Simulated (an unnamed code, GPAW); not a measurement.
**Energy-loss spectra of Al2SeS (model structure) at finite momentum**

What would EELS show for Al2SeS (model structure) at finite q? The cell was made here by substitution or stacking, whether or not such a phase is known. The cell is first relaxed with the unnamed code.

Calculated with GPAW 26.7.0; DFT, revPBE, plane-wave PAW (GPAW data sets), scalar-relativistic, RPA, finite momentum transfer.

## 1. The structure

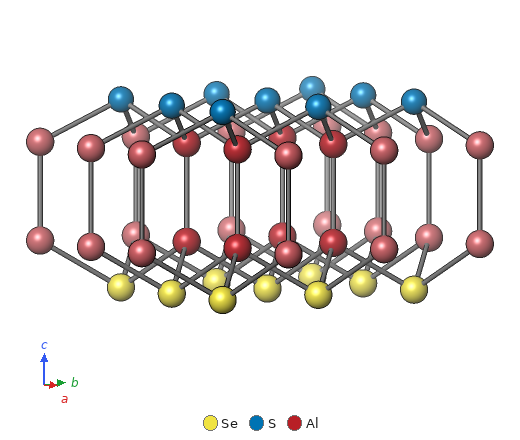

The starting structure, seen from the side, with the c axis up (selenium yellow, sulfur blue, aluminium red). 2×2×1 cells are drawn. Some periodic images of atoms are drawn too.

The cell holds 4 atoms: 1 Se, 1 S and 2 Al. Cell: a = 3.713 Å, b = 3.713 Å, c = 33.190 Å, α = 90.0°, β = 90.0°, γ = 120.0°. All Ga replaced by Al in a single layer of Ga2SeS. Vacuum lies along c. The height across the vacuum is the one that the program set for its solve, not the one typed.

## 2. Relaxation

Spectra hang on bond lengths, so the cell is first brought to its minimum.

This step: DFT, revPBE, plane-wave PAW, default files, scalar-relativistic, relaxation (unnamed code).

Input file input.yaml:

```yaml
crystal:
  lattice:
    - [3.7128898814, 0.0, 0.0]
    - [-1.8564449407, 3.2154569588, 0.0]
    - [0.0, 0.0, 20.71316188]
  atoms:
    - { symbol: Se, position: [0.0, 0.0, 0.3866645] }
    - { symbol: S, position: [0.0, 0.0, 0.6133355] }
    - { symbol: Al, position: [0.6666666667, 0.3333333333, 0.56370333] }
    - { symbol: Al, position: [0.6666666667, 0.3333333333, 0.44477036] }
  periodic: [true, true, false]
kpoints:
  mp_grid: { grid: [7, 7, 1] }
scf:
  occupations: { method: fermi_dirac, width: 0.05 }
hamiltonian:
  xc: revpbe
output:
  forces: true
  stress: true
  write_density: true
  write_potential: true
  elf: true
  volumetric_format: npy
relax:
  f_tol: 0.02
  max_steps: 50
  cell: {}
```

Launch:

```
$ dft run input.yaml --threads 1 --pin off --max-ram 4096MiB --backend cpu --events-out ev --progress --plain --runs-dir out
```

Numbers of over 12 decimals in the logs are rounded to 6 here.

What it wrote:

```text
[...]
cell:  # Å, volume = 394.9142 Å³
    - [3.706649, 0.0, 0]
    - [-1.853325, 3.210052, 0]
    - [0, 0, 33.190146]
  atoms:
    - { symbol: Se, position: [2.312964634420331e-17, 4.6259292714256025e-18, 0.239171] }
    - { symbol: S, position: [2.312964634420331e-17, 4.6259292714256025e-18, 0.384686] }
    - { symbol: Al, position: [0.666667, 0.333333, 0.354010] }
    - { symbol: Al, position: [0.666667, 0.333333, 0.275572] }
[key lines of the parts left out:]
SCF converged after 7 iterations
Free energy (F): -7460.423369 eV
Fermi energy:    -4.838651 eV
P = ½ c Tr σ = 0.0033 N/m
```

The job ended after 29 s (1 thread of Arm Neoverse V2, shared host; peak memory 0.48 GiB).

With the open boundary the program solves in a cell lengthened to 33.2 Å along the normal; volumes below are of that cell.

Step by step:

```csv
step,energy less that of the first step (eV),largest force component (eV/Å),volume (Å³)
1,0.0000,1.0555,396.25
2,-0.0642,0.0267,396.21
3,-0.0644,0.0075,395.51
4,-0.0644,0.0038,394.91
5*,-0.0644,0.0038,394.91
```

Relaxation steps marked * repeat the geometry before them on a plane-wave basis chosen anew for their cell, so energy and pressure can jump there.

Forces are held to the 6 operations that the run works with; a distortion that breaks them can't arise in this run.

```csv
cell as run,before,after,change
a (Å),3.713,3.707,-0.2 %
b (Å),3.713,3.707,-0.2 %
```

The atoms that moved most (Å, along periodic axes as changes of fractional coordinates times the final cell, across vacuum about the mean position):

```csv
atom,dx,dy,dz,length
Al3,0.000,0.000,0.074,0.074
Se1,0.000,0.000,-0.071,0.071
Al4,0.000,0.000,-0.066,0.066
S2,0.000,0.000,0.064,0.064
```

Final coordinates:

```xyz
4
Lattice="3.7066 0.0000 0.0000 -1.8533 3.2101 0.0000 0.0000 0.0000 33.1901" Properties=species:S:1:pos:R:3
Se    0.0000    0.0000    7.9381
S     0.0000    0.0000   12.7678
Al    1.8533    1.0700   11.7496
Al    1.8533    1.0700    9.1463
```

The relaxation ends with a largest force component of 0.0038 eV/Å.

## 3. Ground state

The self-consistent density comes first; it also tells whether there is a gap, which decides the occupations and the need for a Drude term.

This step: DFT, revPBE, plane-wave PAW (GPAW data sets), scalar-relativistic, ground state (GPAW 26.7.0).

The cell differs from the one that the last finished run ended in (c 33.190 → 20.713 Å).

Input file gs.py:

```python
from ase import Atoms
from ase.dft.bandgap import bandgap
from gpaw import GPAW, PW, FermiDirac

atoms = Atoms(['Se', 'S', 'Al', 'Al'],
              cell=[[3.706649019716, 0.000000000029, 0.000000000000],
                    [-1.853324509883, 3.210052213972, 0.000000000000],
                    [0.000000000000, 0.000000000000, 20.713161880000]],
              scaled_positions=[[0.000000000000, 0.000000000000, 0.383415299900],
                                [0.000000000000, 0.000000000000, 0.616584700100],
                                [0.666666666667, 0.333333333333, 0.567429859100],
                                [0.666666666667, 0.333333333333, 0.441743042900]],
              pbc=[True, True, False])
atoms.calc = GPAW(mode=PW(450), xc='revPBE', kpts={'size': (7, 7, 1), 'gamma': True},
                  occupations=FermiDirac(0.05), maxiter=150, txt='gs.txt')
print('energy (eV)', atoms.get_potential_energy())
print('Fermi level (eV)', atoms.calc.get_fermi_level())
print('valence electrons', atoms.calc.get_number_of_electrons())
print('gap (eV)', bandgap(atoms.calc, output=None)[0])
print('direct gap (eV)', bandgap(atoms.calc, direct=True, output=None)[0])
atoms.calc.write('gs.gpw')
```

Launch:

```
$ OMP_NUM_THREADS=1 python gs.py
```

What it wrote:

```text
__  _  _
 | _ |_)|_||  |
 |__||  | ||/\| - 26.7.0

Versions:
  Python: 3.12.14
  ASE:    3.29.0
  Numpy:  2.5.5
  Scipy:  1.18.1
  Libxc:  7.0.0

Input parameters:
  mode=PW(ecut=450.000000),
  kpts=MonkhorstPack(size=(7, 7, 1), gamma=True),
  maxiter=150,
  occupations=Occupations(name='fermi-dirac', width=0.05, fixmagmom=False),
  xc=XC(name='revPBE')

Diagonalizing LCAO Hamiltonian
Converting LCAO to pw mode

[...]
|         13 |         3.085 |     0.000 |
|         14 |         3.155 |     0.000 |

Gap: 2.138 eV
Transition (v -> c):
  (s=0, k=2, n=8, [0.29, -0.14, 0.00]) -> (s=0, k=5, n=9, [0.43, 0.00, 0.00])
Direct/indirect transitions are different
Direct gap: 2.814 eV
Transition at: (s=0, k=5, n=8, [0.43, 0.00, 0.00])
vacuum-level: 3.631  # V

--- standard output ---
energy (eV) -17.270503
Fermi level (eV) -1.213208
valence electrons 18.0
gap (eV) 2.137539
direct gap (eV) 2.814053
[key lines of the parts left out:]
Converged in 11 steps
Free energy:     -17.270503
dipole moment: (-9.630577, -23.902610, -0.007207)  # |e|*Ang
```

Read-outs, printed or worked out from the files:

* energy: -17.27 eV
* Fermi energy: -1.213 eV
* gap on the k-mesh: 2.138 eV
* direct gap on the mesh: 2.814 eV
* electrons: 18

There is a gap, 2.14 eV on this mesh (points off the mesh can give less).

## 4. Bands for the response

The response needs many more empty bands than the density does.

This step: DFT, revPBE, plane-wave PAW (GPAW data sets), scalar-relativistic, bands at fixed density (GPAW 26.7.0).

Input file nscf.py:

```python
from ase.dft.bandgap import bandgap
from gpaw import GPAW, FermiDirac

calc = GPAW('gs.gpw').fixed_density(kpts={'size': (24, 24, 1), 'gamma': True}, nbands=59, convergence={'bands': 53},
                                    occupations=FermiDirac(0.001), txt='nscf.txt')
print('gap (eV)', bandgap(calc, output=None)[0])
print('direct gap (eV)', bandgap(calc, direct=True, output=None)[0])
print('top band over the Fermi level (eV)', min(calc.get_eigenvalues(kpt=k)[52] for k in range(len(calc.get_ibz_k_points()))) - calc.get_fermi_level())
calc.write('full.gpw', mode='all')
```

Launch:

```
$ OMP_NUM_THREADS=1 python nscf.py
```

What it wrote:

```text
Diagonalizing LCAO Hamiltonian
Converting LCAO to pw mode
convergence criteria:
- Maximum integral of absolute [eigenst]ate change: 4e-08 eV^2 / valence electron
maximum number of iterations: 150

SCF iterations
|iter     |      energy | eigst |  dens |
|iter:   1||             | +3.70 |       |
|iter:   2||             | +2.34 |       |
|iter:   3||             | +1.32 |       |
[...]
|iter:  13||             | -6.61 |       |
|iter:  14||             | -7.06 |       |
|iter:  15||             | -7.42c|       |
SCF steps: 15
  __  _  _
 | _ |_)|_||  |
 |__||  | ||/\| - 26.7.0

Versions:
  Python: 3.12.14
  ASE:    3.29.0
  Numpy:  2.5.5
  Scipy:  1.18.1
  Libxc:  7.0.0

Input parameters:
  mode=PW(ecut=450.000000),
  convergence={'bands': 53},
  gpts=array([ 20,  20, 105]),
  kpts=MonkhorstPack(size=(24, 24, 1), gamma=True),
  maxiter=150,
  nbands=59,
  occupations=Occupations(name='fermi-dirac', width=0.001, fixmagmom=False),
  parallel={},
  xc=XC(name='revPBE')

--- standard output ---
gap (eV) 2.057766
direct gap (eV) 2.711582
top band over the Fermi level (eV) 17.613506
```

Numbers from this step:

- gap on the k-mesh: 2.058 eV
- direct gap on the mesh: 2.712 eV

## 5. Loss at finite momentum

The inverse dielectric function at finite momentum is what electrons and inelastic X-rays measure.

This step: DFT, revPBE, plane-wave PAW (GPAW data sets), scalar-relativistic, RPA, finite momentum transfer (GPAW 26.7.0).

Input file eels.py:

```python
import numpy as np
from gpaw.response.df import DielectricFunction

df = DielectricFunction('full.gpw', frequencies={'type': 'nonlinear', 'domega0': 0.03, 'omega2': 8},
                        ecut=80,
                        eta=0.1,
                        nbands=53,
                        truncation='2D',
                        txt='df.txt')
for i, q_c in enumerate([[0.0416666667, 0.0000000000, 0.0000000000], [0.0833333333, 0.0000000000, 0.0000000000], [0.2083333333, 0.0000000000, 0.0000000000], [0.3333333333, 0.0000000000, 0.0000000000], [0.5000000000, 0.0000000000, 0.0000000000]]):
    df.get_eels_spectrum(xc='RPA', q_c=np.array(q_c), filename=f'eels_{i}.csv')
```

Launch:

```
$ OMP_NUM_THREADS=1 python eels.py
```

What it wrote:

```text
Using integrator: PointIntegrator
NonLinearFrequencyDescriptor(from 0.000 to 33.197 eV, 408 points)
Nonperiodic BCs:  [False False  True]
Using integrator: PointIntegrator
NonLinearFrequencyDescriptor(from 0.000 to 33.197 eV, 408 points)
Nonperiodic BCs:  [False False  True]

Calculating chi0 body with:
    Ground state adapter containing:
    Number of spins: 1
    Number of kpoints: 576
    Number of irreducible kpoints: 61
    Number of completely occupied states: 9
    Number of partially occupied states: 9

    Linear response parametrization:
    q_c: [0.0416666667, 0.0, 0.0]
    Number of frequency points: 408
    Planewave cutoff: 80.0
    Number of bands: 53
    Number of planewaves: 411
    Broadening (eta): 0.1

Integrating chi0 body.

Symmetries of q_c:
    Direct symmetries (Uq -> q): 2
    Indirect symmetries (TUq -> q): 0
In total 2 allowed symmetries.

300 groups of equivalent kpoints. 47.916667% reduction.

Integral kind: spectral function
```

Read-outs, printed or worked out from the files:

| Quantity | Value |
| --- | --- |
| centre of weight of the strongest loss peak in the window | 9.571 eV |

The loss function −Im 1/ε(q,E) has structure finer than the step of the table below, so its rows give means over 2 eV, whole bins alone (the curve runs from 0 to 17.6 eV). Peaks (eV: height): q = 0.08 Å⁻¹ 9.0: 1.90, 10.5: 1.82; q = 0.16 Å⁻¹ 11.3: 1.46; q = 0.41 Å⁻¹ 15.1: 0.906; q = 0.65 Å⁻¹ 15.2: 0.691; q = 0.98 Å⁻¹ 6.4: 0.108.

The momentum lies along (0.87, 0.50, 0.00); shown as far as the bands summed reach, 18 eV; for a sheet the height is as the program scales it. Loss function −Im 1/ε(q,E) against energy loss; means over each step:

```csv
energy loss (eV),q = 0.08 Å⁻¹,q = 0.16 Å⁻¹,q = 0.41 Å⁻¹,q = 0.65 Å⁻¹,q = 0.98 Å⁻¹
2,0.0265,0.0171,0.0140,0.0129,0.0110
4,0.182,0.0851,0.0374,0.0289,0.0235
6,0.580,0.241,0.102,0.0804,0.0662
8,1.38,0.574,0.198,0.126,0.0849
10,1.64,1.03,0.340,0.190,0.138
12,1.03,1.30,0.559,0.283,0.177
14,0.513,0.819,0.825,0.491,0.263
16,0.276,0.432,0.771,0.659,0.343
```

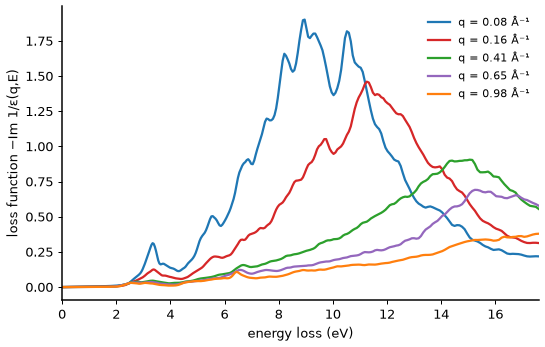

Loss function −Im 1/ε(q,E), plotted against energy loss.

## 6. Outcome

```
centre of weight of the strongest loss peak in the window (loss at finite momentum, q = 0.08 per Å) : 9.57 eV
```

What this shows: At q = 0.08 Å⁻¹ the loss function has distinct maxima near 3.4 eV, 8.2 eV, 8.9 eV and 10.5 eV. Heights and fine structure depend on the k-mesh and the broadening typed. The window ends at 18 eV, and stronger loss can lie above it. Excitons are missing, and the revPBE gap shifts the onset of loss.

[Machine, clock and banner lines and Python warnings are left out of the logs.]

[Logs are printed without paths, hosts, clocks, repeated set-up lines and the standing remarks that a program may print on its own settings, such as how far it seeks lower states.]

[Hosts, paths, dates, database ids (printed as entryN), source tags and the programs' standing remarks are cut or masked in the printed files.]
